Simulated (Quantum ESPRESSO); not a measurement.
# Atoms in MnCuO₂

Crednerite (MnCuO₂), monoclinic, space group C2/m (No. 12), with a = 5.449 Å, b = 2.859 Å, c = 5.829 Å and β = 103.3°. Cell and atoms were relaxed with PBEsol with D3(BJ) dispersion in Quantum ESPRESSO.

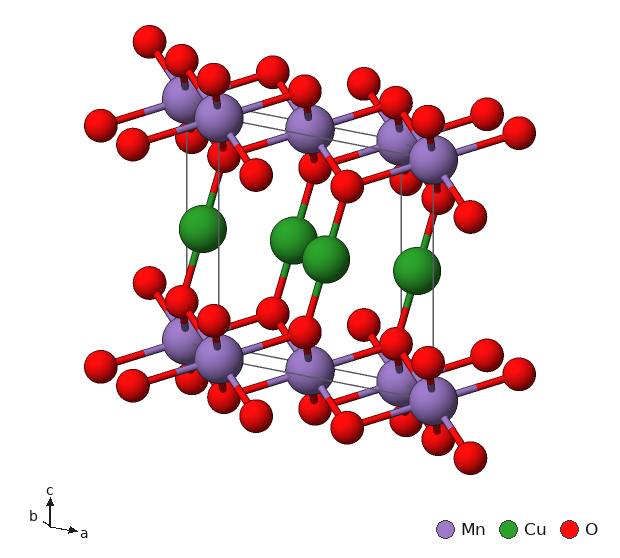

The frame is the conventional cell. Atoms beyond the cell are drawn where they complete the neighbours of those inside.

## Read from the plot

1. How many O atoms surround each Mn, and how are they arranged?
2. By how many O atoms is Cu surrounded, and in which shape?
3. And seen from O: to which atoms is it bound?

## Answers

1. Six O, at the corners of a distorted octahedron, four at 1.92 Å and two at 2.20 Å.
2. Two O, in a straight line, 1.82 Å away.
3. To one Cu and three Mn.

Run time: 6.9 min on 8 MPI ranks of Arm Neoverse V1, shared host (Quantum ESPRESSO's pw.x, cell relaxation, PBEsol+D3(BJ), spin-polarised, MnCuO2, 4 atoms, k-mesh 8×8×4, cutoff 612.3 eV).

[This study's Quantum ESPRESSO runs used version 7.5.]
